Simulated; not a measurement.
# B4MoRu: a trial structure relaxed

The task: take a trial cell of B4MoRu to zero force and stress.

Program: an electronic-structure code. Level of theory: DFT PBE, scalar-relativistic, plane waves, PAW. These are calculated values, not measurements.

## Step 1: The starting structure

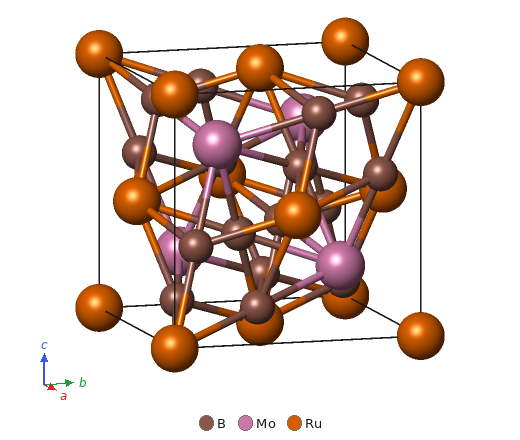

Start, viewed slightly off an axis; boron brown, molybdenum pink, ruthenium orange. Atoms on the faces are drawn again on the opposite ones. The cell drawn here is the conventional one.

As a file:

```xyz
6
Lattice="0.0000 3.2235 3.2235 3.2235 0.0000 3.2235 3.2235 3.2235 0.0000" Properties=species:S:1:pos:R:3 pbc="T T T"
B     2.4181    4.0290    4.0290
B     2.4181    2.4181    2.4181
B     4.0290    2.4181    4.0290
B     4.0290    4.0290    2.4181
Mo    4.8353    4.8353    4.8353
Ru    0.0000    0.0000    0.0000
```

The cell is invented: species swapped into a database cell of PrNdAl4 (F-43m, No. 216), with Ru on the Pr sites, Mo on the Nd sites and B on the Al sites. Its size is a rough estimate.

## Step 2: Probe: one point on a coarse mesh

input.yaml reads:

```yaml
crystal:
  lattice:
    - [0.0, 3.22354198, 3.22354198]
    - [3.22354198, 0.0, 3.22354198]
    - [3.22354198, 3.22354198, 0.0]
  atoms:
    - { symbol: B, position: [0.87480706, 0.37506431, 0.37506431] }
    - { symbol: B, position: [0.37506431, 0.37506431, 0.37506431] }
    - { symbol: B, position: [0.37506431, 0.87480706, 0.37506431] }
    - { symbol: B, position: [0.37506431, 0.37506431, 0.87480706] }
    - { symbol: Mo, position: [0.75, 0.75, 0.75] }
    - { symbol: Ru, position: [0.0, 0.0, 0.0] }
basis:
  ecutwfc: 420
kpoints:
  mp_grid: { grid: [6, 6, 6] }
hamiltonian:
  xc: pbe
scf:
  occupations: { method: gaussian, width: 0.1 }
  lower_state_search: "off"
output:
  forces: true
  stress: true
  eigenvalues: true
```

Launch:

```bash
> dft run input.yaml --threads 1 --pin off --max-ram 2560MiB --backend cpu --events-out ev --progress --plain --runs-dir out
```

The log of the run, shortened:

```text
[...]
SCF converged after 6 iterations
Free energy (F): -11452.366639 eV
[...]
E sigma→0 (E₀):  -11452.353789 eV
Entropy (-TS):   -0.025700 eV (-4.283 meV/atom)
Fermi energy:    14.380374 eV
[...]
--- Forces (eV/Å), atoms counted from 1 ---
  atom   1  B      0.01105103    -0.01105103    -0.01105103
  atom   2  B      0.01105103     0.01105103     0.01105103
  atom   3  B     -0.01105103     0.01105103    -0.01105103
  atom   4  B     -0.01105103    -0.01105103     0.01105103
  atom   5  Mo     0.00000000    -0.00000000     0.00000000
  atom   6  Ru    -0.00000000     0.00000000    -0.00000000
[...]
--- Stress (GPa, compression-positive) ---
      -45.259821      -0.000000       0.000000
       -0.000000     -45.259821      -0.000000
        0.000000      -0.000000     -45.259821
  P = ⅓ Tr σ = -45.2598 GPa (-452.598 kbar)
--- Band table (eV; the first three rows and the last of 16) ---
  k-point 0: bands = ["-58.4861", "-47.0613", "-28.5102", "-28.5102", "-28.5102", "-21.1337", "-21.1337", "-21.1337", "1.5513", "8.0748", "9.1109", "9.1109", "9.2719", "9.2719", "9.2719", "9.4846", "9.4846", "9.4846", "14.3826", "14.3826", "14.3826", "14.7235", "14.7235", "16.1190", [...]
[...]
```

Wall time 2.9 s (1 thread of Arm Neoverse V1, shared host); peak memory 0.31 GiB.

From the probe: pressure -45.3 GPa, largest force 0.02 eV/Å, gap on this mesh none (metal). A guess like this is first relaxed loosely on the coarse mesh.

## Step 3: Rough relaxation on the coarse mesh

input.yaml, as its differences from that of step 2:

```diff
@@ -25 +25,6 @@
   eigenvalues: true
+relax:
+  adjacent_minimum: "off"
+  f_tol: 0.04
+  max_steps: 70
+  cell: { stress_tol: 0.4 }
```

Launch:

```bash
> dft run input.yaml --threads 1 --pin off --max-ram 2560MiB --backend cpu --events-out ev --progress --plain --runs-dir out
```

The log of the run:

```text
Warning: RAYON_NUM_THREADS=1 ignored (pool sized by the plan → 1); use --threads N
Engine: dft, aarch64-unknown-linux-gnu
Pseudopotentials: kind: paw
Pseudopotential: B, paw, valence charge 3, recommended cutoff 420 eV (normal), B.paw
Pseudopotential: Mo, paw, valence charge 14, recommended cutoff 420 eV (normal), Mo.paw
Pseudopotential: Ru, paw, valence charge 16, recommended cutoff 420 eV (normal), Ru.paw
Functional definition: PBE
  parameter kappa = 0.804
  parameter beta = 0.06672455060314922
  exchange = pbe_x(kappa = kappa, mu = beta*pi^2/3)
  correlation = pbe_c(beta = beta)
Crystal: 6 atoms, lattice volume = 66.993 Å³
Basis set: ecut = 420 eV, 1363 PW (Γ), exchange–correlation on 64×64×64 points (8 copies of the dense FFT grid, shifted against one another)
Bands: 27, of which v1, the nominal top of the filled ones, is band 21 counted from 1 (20 counted from 0)
Symmetry: 24 space group operations
Space group: F-43m (ITA 216), of the structure as read, at distance tolerance 4.1e-5 Å
k-points: 16 of 216 (time reversal used)
Non-local potential: B, projectors of the file, l = 0: 2, l = 1: 2, l = 2: 1
Non-local potential: Mo, projectors of the file, l = 0: 3, l = 1: 2, l = 2: 2, l = 3: 1
Non-local potential: Ru, projectors of the file, l = 0: 3, l = 1: 2, l = 2: 2, l = 3: 1
PAW form: soft (Blöchl's): semilocal exchange-correlation on the pseudo side does not see the compensation charge
PAW one-centre angular grid: B, 110 points (default); XC on 64 Gauss nodes
PAW one-centre angular grid: Mo, 590 points (default); XC on 64 Gauss nodes
PAW one-centre angular grid: Ru, 590 points (default); XC on 64 Gauss nodes
Initial density: superposition of atomic densities (neutral atoms: chi_scale 0, normalization atom), corrected by the library's trained network
Initial wavefunctions: pseudopotential atomic-orbital guess
Functional: x = pbe(κ = 0.804, μ = 0.2195149727645171), c = pbe(β = 0.06672455060314922)
SCF iter   1: F=—  HF=-11452.391852 eV  |F-HF|=—  |Δ(HF+E_count)|=         —  Δρ=1.50e-2  dr2=2.15e-1  ethr=1.77e-3  ⟨swp⟩=4.4  Hψ=1615  notcnv=0
preconditioner: auto → Kerker (q_TF=auto, 2.524 Å⁻¹)  [metal: Δε(μ)=0.086 eV  Ē_g=6.095 eV  σ=0.100 eV  W_gap=0.45  n_scr=14 (ndim 8)  ℏωp=23.1 eV  f_vac=0.000  D(μ)=5.40/eV (n_scr^D=58)]
SCF iter   2: F=—  HF=-11452.370326 eV  |F-HF|=—  |Δ(HF+E_count)|=   2.15e-2  Δρ=5.81e-3  dr2=3.12e-2  ethr=5.12e-4  ⟨swp⟩=1.0  Hψ=560  notcnv=0
SCF iter   3: F=—  HF=-11452.366693 eV  |F-HF|=—  |Δ(HF+E_count)|=   3.63e-3  Δρ=1.10e-3  dr2=6.73e-4  ethr=7.43e-5  ⟨swp⟩=1.9  Hψ=494  notcnv=0
SCF iter   4: F=—  HF=-11452.366630 eV  |F-HF|=—  |Δ(HF+E_count)|=   6.29e-5  Δρ=1.54e-4  dr2=1.40e-5  ethr=1.60e-6  ⟨swp⟩=2.4  Hψ=630  notcnv=0
SCF iter   5: F=—  HF=-11452.366639 eV  |F-HF|=—  |Δ(HF+E_count)|=   9.34e-6  Δρ=2.84e-5  dr2=5.68e-7  ethr=3.34e-8  ⟨swp⟩=2.6  Hψ=717  notcnv=0
SCF iter   6: F=-11452.366639 eV  HF=-11452.366639 eV  |F-HF|=5.13e-9  |Δ(HF+E_count)|=   8.07e-8  Δρ=4.81e-6  dr2=1.37e-8  ethr=2.38e-10  ⟨swp⟩=7.4  Hψ=1844  notcnv=0
SCF 1 converged in 6 iterations: F = -11452.366639 eV  dr2 = 1.37e-8
relax step   1: F+E_penalty+E_count = -11452.36663904 eV  Δ(F+E_penalty+E_count) = +0.000e0 eV  max|allowed force component| = 1.105e-2 eV/Å  Δτ_max = 0.0000 Å  P = -45.260 GPa  Ω = 66.993 Å³  (6 SCF iters, dr2 threshold 1.00e-7 eV, accepted)
Crystal: 6 atoms, lattice volume = 57.665 Å³
Basis set: ecut = 420 eV, 1139 PW (Γ), exchange–correlation on 64×64×64 points (8 copies of the dense FFT grid, shifted against one another)
Initial density: handed on by an earlier stage of this run
Initial wavefunctions: those handed on with the density
iter 1 solved again at ethr=2.66e-3 eV; its pass at ethr=3.10e-3 eV (dr2=1.12e0 eV) is discarded
SCF iter   1: F=—  HF=-11454.722315 eV  |F-HF|=—  |Δ(HF+E_count)|=         —  Δρ=3.08e-2  dr2=1.12e0  ethr=2.66e-3  ⟨swp⟩=1.0  Hψ=2584  notcnv=0
preconditioner: auto → Kerker (q_TF=auto, 2.588 Å⁻¹)  [metal: Δε(μ)=0.085 eV  Ē_g=7.188 eV  σ=0.100 eV  W_gap=0.42  n_scr=14 (ndim 8)  ℏωp=24.9 eV  f_vac=0.000  D(μ)=3.99/eV (n_scr^D=50)]
SCF iter   2: F=—  HF=-11454.609564 eV  |F-HF|=—  |Δ(HF+E_count)|=   1.13e-1  Δρ=1.35e-2  dr2=2.37e-1  ethr=2.66e-3  ⟨swp⟩=1.9  Hψ=462  notcnv=0
SCF iter   3: F=—  HF=-11454.576717 eV  |F-HF|=—  |Δ(HF+E_count)|=   3.28e-2  Δρ=2.31e-3  dr2=4.54e-3  ethr=5.65e-4  ⟨swp⟩=1.7  Hψ=491  notcnv=0
SCF iter   4: F=—  HF=-11454.575512 eV  |F-HF|=—  |Δ(HF+E_count)|=   1.21e-3  Δρ=3.46e-4  dr2=8.54e-5  ethr=1.08e-5  ⟨swp⟩=2.1  Hψ=861  notcnv=0
SCF iter   5: F=—  HF=-11454.575504 eV  |F-HF|=—  |Δ(HF+E_count)|=   7.88e-6  Δρ=7.14e-5  dr2=3.46e-6  ethr=2.03e-7  ⟨swp⟩=1.9  Hψ=606  notcnv=0
SCF iter   6: F=-11454.575503 eV  HF=-11454.575503 eV  |F-HF|=6.50e-8  |Δ(HF+E_count)|=   7.60e-7  Δρ=1.34e-5  dr2=1.16e-7  ethr=1.43e-9  ⟨swp⟩=6.9  Hψ=1993  notcnv=0
SCF 2 converged in 6 iterations: F = -11454.575503 eV  dr2 = 1.16e-7
relax step   2: F+E_penalty+E_count = -11454.57550313 eV  Δ(F+E_penalty+E_count) = -2.209e0 eV  max|allowed force component| = 2.150e-2 eV/Å  Δτ_max = 0.0004 Å  P = -26.914 GPa  Ω = 57.665 Å³  energy of the carried Pulay correction = +1.021e-2 eV  (6 SCF iters, dr2 threshold 6.00e-7 eV, accepted)
Crystal: 6 atoms, lattice volume = 49.246 Å³
Basis set: ecut = 420 eV, 941 PW (Γ), exchange–correlation on 64×64×64 points (8 copies of the dense FFT grid, shifted against one another)
iter 1 solved again at ethr=2.84e-3 eV; its pass at ethr=3.10e-3 eV (dr2=1.19e0 eV) is discarded
SCF iter   1: F=—  HF=-11455.212740 eV  |F-HF|=—  |Δ(HF+E_count)|=         —  Δρ=3.49e-2  dr2=1.19e0  ethr=2.84e-3  ⟨swp⟩=1.0  Hψ=2700  notcnv=0
preconditioner: auto → Kerker (q_TF=auto, 2.657 Å⁻¹)  [metal: Δε(μ)=0.084 eV  Ē_g=8.449 eV  σ=0.100 eV  W_gap=0.40  n_scr=14 (ndim 8)  ℏωp=27.0 eV  f_vac=0.000  D(μ)=2.86/eV (n_scr^D=26)]
SCF iter   2: F=—  HF=-11455.073406 eV  |F-HF|=—  |Δ(HF+E_count)|=   1.39e-1  Δρ=1.65e-2  dr2=2.87e-1  ethr=2.83e-3  ⟨swp⟩=1.9  Hψ=491  notcnv=0
SCF iter   3: F=—  HF=-11455.024264 eV  |F-HF|=—  |Δ(HF+E_count)|=   4.91e-2  Δρ=2.70e-3  dr2=6.21e-3  ethr=6.83e-4  ⟨swp⟩=2.1  Hψ=598  notcnv=0  defer=4
SCF iter   4: F=—  HF=-11455.022497 eV  |F-HF|=—  |Δ(HF+E_count)|=   1.77e-3  Δρ=3.97e-4  dr2=5.92e-5  ethr=1.48e-5  ⟨swp⟩=2.1  Hψ=783  notcnv=0  defer=4
SCF iter   5: F=—  HF=-11455.022490 eV  |F-HF|=—  |Δ(HF+E_count)|=   6.62e-6  Δρ=6.25e-5  dr2=3.13e-6  ethr=1.41e-7  ⟨swp⟩=2.6  Hψ=716  notcnv=0  defer=4
SCF iter   6: F=-11455.022490 eV  HF=-11455.022490 eV  |F-HF|=6.81e-8  |Δ(HF+E_count)|=   4.62e-7  Δρ=1.38e-5  dr2=9.84e-8  ethr=1.43e-9  ⟨swp⟩=7.4  Hψ=1985  notcnv=0
SCF 3 converged in 6 iterations: F = -11455.022490 eV  dr2 = 9.84e-8
relax step   3: F+E_penalty+E_count = -11455.02248976 eV  Δ(F+E_penalty+E_count) = -4.470e-1 eV  max|allowed force component| = 1.815e-2 eV/Å  Δτ_max = 0.0025 Å  P = +16.554 GPa  Ω = 49.246 Å³  energy of the carried Pulay correction = +2.084e-2 eV  (6 SCF iters, dr2 threshold 6.00e-7 eV, accepted)
[... 11 lines left out ...]
relax step   4: F+E_penalty+E_count = -11455.13456127 eV  Δ(F+E_penalty+E_count) = -1.121e-1 eV  max|allowed force component| = 2.167e-2 eV/Å  Δτ_max = 0.0004 Å  P = -2.796 GPa  Ω = 52.144 Å³  energy of the carried Pulay correction = +1.701e-2 eV  (6 SCF iters, dr2 threshold 6.00e-7 eV, accepted)
[... 11 lines left out ...]
relax step   5: F+E_penalty+E_count = -11455.13941931 eV  Δ(F+E_penalty+E_count) = -4.858e-3 eV  max|allowed force component| = 2.189e-2 eV/Å  Δτ_max = 0.0010 Å  P = -0.218 GPa  Ω = 51.705 Å³  energy of the carried Pulay correction = +1.758e-2 eV  (6 SCF iters, dr2 threshold 6.00e-7 eV, accepted)
[... 12 lines left out ...]
relax step   6: F+E_penalty+E_count = -11455.13037157 eV  Δ(F+E_penalty+E_count) = +9.048e-3 eV  max|allowed force component| = 2.193e-2 eV/Å  Δτ_max = 0.0000 Å  P = -0.406 GPa  Ω = 51.705 Å³  stress off target by 4.06e-1 GPa  SCF on the basis re-selected at this cell (its energy is not comparable with the rows above)  (6 SCF iters)
[... 13 lines left out ...]
relax step   7: F+E_penalty+E_count = -11455.13100784 eV  Δ(F+E_penalty+E_count) = -6.363e-4 eV  max|allowed force component| = 2.485e-2 eV/Å  Δτ_max = 0.0041 Å  P = -0.353 GPa  Ω = 51.698 Å³  energy of the carried Pulay correction = +8.444e-6 eV  (6 SCF iters, dr2 threshold 4.12e-7 eV, accepted)
[... 11 lines left out ...]
relax step   8: F+E_penalty+E_count = -11455.13831626 eV  Δ(F+E_penalty+E_count) = -7.308e-3 eV  max|allowed force component| = 3.031e-2 eV/Å  Δτ_max = 0.0370 Å  P = +0.743 GPa  Ω = 51.578 Å³  energy of the carried Pulay correction = +1.506e-4 eV  (7 SCF iters, accepted)
[... 12 lines left out ...]
relax step   9: F+E_penalty+E_count = -11455.13900783 eV  Δ(F+E_penalty+E_count) = -6.916e-4 eV  max|allowed force component| = 3.115e-2 eV/Å  Δτ_max = 0.0027 Å  P = +0.105 GPa  Ω = 51.691 Å³  energy of the carried Pulay correction = +1.632e-5 eV  (6 SCF iters, dr2 threshold 6.00e-7 eV, accepted)
iter 1 solved again at ethr=1.47e-7 eV; its pass at ethr=3.10e-3 eV (dr2=6.15e-5 eV) is discarded
SCF iter   1: F=—  HF=-11455.138864 eV  |F-HF|=—  |Δ(HF+E_count)|=         —  Δρ=6.71e-6  dr2=2.86e-9  ethr=1.47e-7  ⟨swp⟩=3.0  Hψ=2799  notcnv=0
eigensolver tolerance schedule: the retry pair's looser diagonalisation over-reported the residual by 21490.99 of it (diagonalisation noise at an unbounded share of the residual, at the tolerance the schedule requests for it); recorded, not acted on — ethr = c·dr2/N_el stays at c = 1.0e-1
preconditioner: auto → Kerker (q_TF=auto, 2.636 Å⁻¹)  [metal: Δε(μ)=0.058 eV  Ē_g=8.017 eV  σ=0.100 eV  W_gap=0.32  n_scr=14 (ndim 8)  ℏωp=26.3 eV  f_vac=0.000  D(μ)=4.59/eV (n_scr^D=58)]
SCF iter   2: F=—  HF=-11455.138863 eV  |F-HF|=—  |Δ(HF+E_count)|=   2.22e-7  Δρ=3.57e-6  dr2=7.87e-10  ethr=6.82e-12  ⟨swp⟩=3.0  Hψ=1050  notcnv=0
iter 3 did not close the SCF: its close was put off for the readings that it lacked (scf_convergence_deferred on its scf_iter line)
SCF iter   3: F=-11455.138863 eV  HF=-11455.138863 eV  |F-HF|=1.64e-11  |Δ(HF+E_count)|=   2.49e-9  Δρ=4.76e-7  dr2=3.87e-11  ethr=1.87e-12  ⟨swp⟩=2.1  Hψ=752  notcnv=0
iter 4 did not close the SCF: its close was put off for the readings that it lacked (scf_convergence_deferred on its scf_iter line)
SCF iter   4: F=-11455.138863 eV  HF=-11455.138863 eV  |F-HF|=0.00e0  |Δ(HF+E_count)|=  2.91e-11  Δρ=7.19e-8  dr2=1.72e-12  ethr=1.00e-12  ⟨swp⟩=1.0  Hψ=432  notcnv=0
iter 5 did not close the SCF: its close was put off for the readings that it lacked (scf_convergence_deferred on its scf_iter line)
SCF iter   5: F=-11455.138863 eV  HF=-11455.138863 eV  |F-HF|=0.00e0  |Δ(HF+E_count)|=  3.64e-12  Δρ=1.55e-8  dr2=1.64e-13  ethr=1.00e-12  ⟨swp⟩=1.0  Hψ=432  notcnv=0
iter 6 did not close the SCF: its close was put off for the readings that it lacked (scf_convergence_deferred on its scf_iter line)
SCF iter   6: F=-11455.138863 eV  HF=-11455.138863 eV  |F-HF|=1.82e-12  |Δ(HF+E_count)|=    0.00e0  Δρ=5.12e-9  dr2=1.57e-14  ethr=1.00e-12  ⟨swp⟩=1.0  Hψ=432  notcnv=0
SCF iter   7: F=-11455.138863 eV  HF=-11455.138863 eV  |F-HF|=0.00e0  |Δ(HF+E_count)|=    0.00e0  Δρ=1.18e-9  dr2=2.09e-16  ethr=1.00e-12  ⟨swp⟩=1.2  Hψ=972  notcnv=0
SCF 10 converged in 7 iterations: F = -11455.138863 eV  dr2 = 2.09e-16
relax step  10: F+E_penalty+E_count = -11455.13886332 eV  Δ(F+E_penalty+E_count) = +1.445e-4 eV  max|allowed force component| = 3.116e-2 eV/Å  Δτ_max = 0.0000 Å  P = +0.107 GPa  Ω = 51.691 Å³  stress off target by 1.07e-1 GPa  SCF on the basis re-selected at this cell (its energy is not comparable with the rows above)  (7 SCF iters)
basis re-selected at this cell: Δ(F+E_penalty+E_count) = +1.445e-4 eV, ΔP = +0.002 GPa vs the last step (what re-selecting the basis moved, of the pressure what is left beyond the Pulay correction that the steps carried, after the strain that the cell walked since its last selection, with what the two solves' SCF thresholds leave and, on support functions, any second-order correction that the steps lacked; it is no measure of the basis error at this ecutwfc). This SCF's stress stands 1.07e-1 GPa from its target on what of the cell is left free (relax.cell.stress_tol is 4.00e-1 GPa) and its largest allowed force component is 3.12e-2 eV/Å (relax.f_tol is 4.00e-2 eV/Å): within both
SCF converged after 7 iterations
Free energy (F): -11455.138863 eV
Harris-Foulkes:  -11455.138863 eV  (|F-HF|=0.00e0)
Internal energy: -11455.115921 eV  (E = F + TS)
E sigma→0 (E₀):  -11455.127392 eV
Entropy (-TS):   -0.022942 eV (-3.824 meV/atom)
Fermi energy:    19.768255 eV
--- Per-component energies (eV) ---
  E_band       = -68.359867
  E_kinetic    = 1155.382448
  E_local      = -2628.343621  (includes V_loc(G=0)·N_el)
  E_nonlocal   = 531.341631
  E_hartree    = 937.538601
  E_xc         = -504.417318
  E_vxc        = -623.766219  (∫ρ·V_xc dr)
  E_paw        = -6977.441425  (= ΣΔE_a)
  E_vpaw       = -378.051158  (= ΣTr[D̂ρ^β])
  E_aug_tail   = -0.000149  (compensation charges beyond the density's cutoff)
  E_ewald      = -3969.176087
  E_smearing   = -0.022942  (= −TS)
  E_closure    = -0.000000  (closes the sum)
  Σ components = -11455.138863   (vs F -11455.138863, Δ=0.00e0)
--- Forces (eV/Å), atoms counted from 1 ---
  atom   1  B      0.03116058    -0.03116058    -0.03116058
  atom   2  B      0.03116058     0.03116058     0.03116058
  atom   3  B     -0.03116058     0.03116058    -0.03116058
  atom   4  B     -0.03116058    -0.03116058     0.03116058
  atom   5  Mo     0.00000000    -0.00000000     0.00000000
  atom   6  Ru    -0.00000000     0.00000000    -0.00000000
  max |Σ_I F_I| component: 2.35e-16 eV/Å
--- Stress (GPa, compression-positive) ---
        0.107016       0.000000       0.000000
        0.000000       0.107016      -0.000000
        0.000000      -0.000000       0.107016
  P = ⅓ Tr σ = 0.1070 GPa (1.070 kbar)
--- Band table (eV; the first three rows and the last of 16) ---
  k-point 0: bands = ["-53.7917", "-41.6072", "-23.9063", "-23.9063", "-23.9063", "-15.8428", "-15.8428", "-15.8428", "4.5036", "11.4473", "12.3906", "12.3906", "12.9209", "12.9209", "12.9209", "13.7041", "13.7041", "13.7041", "20.2060", "20.2060", "20.3692", "20.3692", "20.3692", "22.3962", "23.6159", "23.6159", "23.6159"]
  k-point 1: bands = ["-53.7914", "-41.6078", "-23.9077", "-23.9077", "-23.9068", "-15.8491", "-15.8414", "-15.8414", "4.8276", "10.5192", "12.0348", "12.0348", "12.4203", "13.0834", "13.0834", "14.3041", "14.3041", "14.9186", "19.8746", "19.8746", "20.3831", "20.6557", "20.6557", "22.1741", "22.7944", "22.7944", "23.5132"]
  k-point 2: bands = ["-53.7909", "-41.6092", "-23.9106", "-23.9106", "-23.9078", "-15.8615", "-15.8385", "-15.8385", "5.6816", "8.9759", "11.6266", "11.6266", "12.1649", "13.5038", "13.5038", "15.2050", "15.2050", "16.1169", "19.3190", "19.3190", "19.4866", "21.0190", "21.0190", "21.5618", "21.5618", "21.7822", "24.2035"]
  k-point 15: bands = ["-53.7904", "-41.6107", "-23.9218", "-23.9193", "-23.8956", "-15.8752", "-15.8396", "-15.8309", "6.9234", "7.6856", "11.2155", "11.3168", "13.4211", "13.6484", "15.2711", "15.4706", "15.6640", "16.1090", "16.6672", "17.6513", "18.5345", "19.0205", "20.8269", "21.4987", "23.1778", "23.5423", "23.6420"]
--- Relaxed structure (8 steps of the walk, 8 accepted, 2 SCFs on fresh bases) ---
  F+E_penalty+E_count = -11455.13886332 eV   max|allowed force component| = 3.116e-2 eV/Å   (the final SCF, on the basis selected at the relaxed cell)
  cell:  # Å, volume = 51.6913 Å³
    - [-7.96028546327816e-33, 2.9566227792278075, 2.9566227792278075]
    - [2.9566227792278075, -2.4963146572348764e-33, 2.9566227792278075]
    - [2.9566227792278075, 2.9566227792278075, -3.858928599693409e-33]
  atoms:
    - { symbol: B, position: [0.8618899986841952, 0.3793700004386016, 0.3793700004386016] }
    - { symbol: B, position: [0.3793700004386016, 0.3793700004386016, 0.3793700004386016] }
    - { symbol: B, position: [0.3793700004386016, 0.8618899986841952, 0.3793700004386016] }
    - { symbol: B, position: [0.3793700004386016, 0.3793700004386016, 0.8618899986841952] }
    - { symbol: Mo, position: [0.75, 0.75, 0.75] }
    - { symbol: Ru, position: [2.531648407686224e-17, 2.542018853361317e-17, 2.5771942839619666e-17] }
```

Run time: 33 s. Hardware: 1 thread of Arm Neoverse V1, shared host; peak memory 0.37 GiB.

The steps of the relaxation:

| step | energy from step 1 (eV/cell) | largest force component (eV/Å) | pressure (GPa) | volume (Å³) |
| --- | --- | --- | --- | --- |
| 1 | 0.0000 | 0.0111 | -45.26 | 66.99 |
| 2 | -2.2089 | 0.0215 | -26.91 | 57.67 |
| 3 | -2.6559 | 0.0181 | 16.55 | 49.25 |
| 4 | -2.7679 | 0.0217 | -2.80 | 52.14 |
| 5 | -2.7728 | 0.0219 | -0.22 | 51.71 |
| 6 | -2.7637 | 0.0219 | -0.41 | 51.71 |
| 7 | -2.7644 | 0.0248 | -0.35 | 51.70 |
| 8 | -2.7717 | 0.0303 | 0.74 | 51.58 |
| 9 | -2.7724 | 0.0312 | 0.10 | 51.69 |
| 10 | -2.7722 | 0.0312 | 0.11 | 51.69 |

Step 1 is the start. Steps 6, 10 each repeat the geometry before them on a plane-wave basis chosen anew, so the energy can jump there without any move.

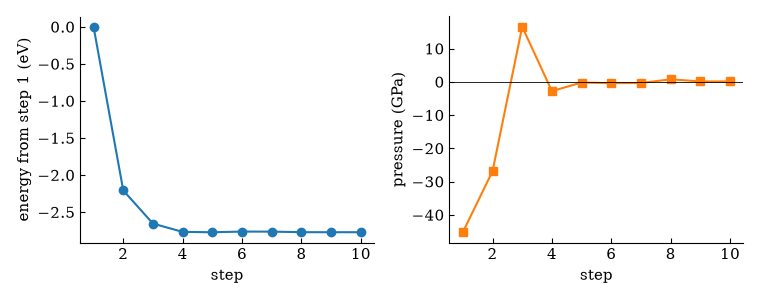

Energy and pressure along the relaxation.

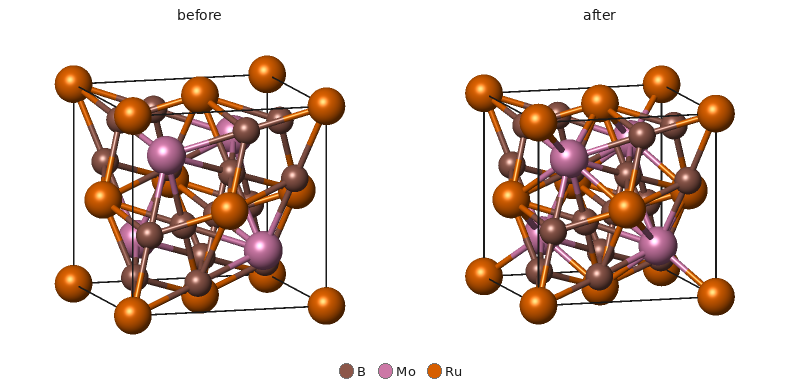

The structure before (left) and after (right) the relaxation, drawn at the same scale.

Lengths and angles in the start's conventional setting:

|  | before | after | change |
| --- | --- | --- | --- |
| a (Å) | 6.447 | 5.913 | -8.3 % |
| b (Å) | 6.447 | 5.913 | -8.3 % |
| c (Å) | 6.447 | 5.913 | -8.3 % |
| volume (Å³/atom) | 11.17 | 8.62 | -22.8 % |
| shortest distance (Å) | 2.278 | 2.018 | -11.4 % |
| space group (0.01 Å) | F-43m | F-43m | same |

The run keeps the 24 symmetry operations of the start, so it could not have lowered the symmetry.

[end of part 1 of 2]
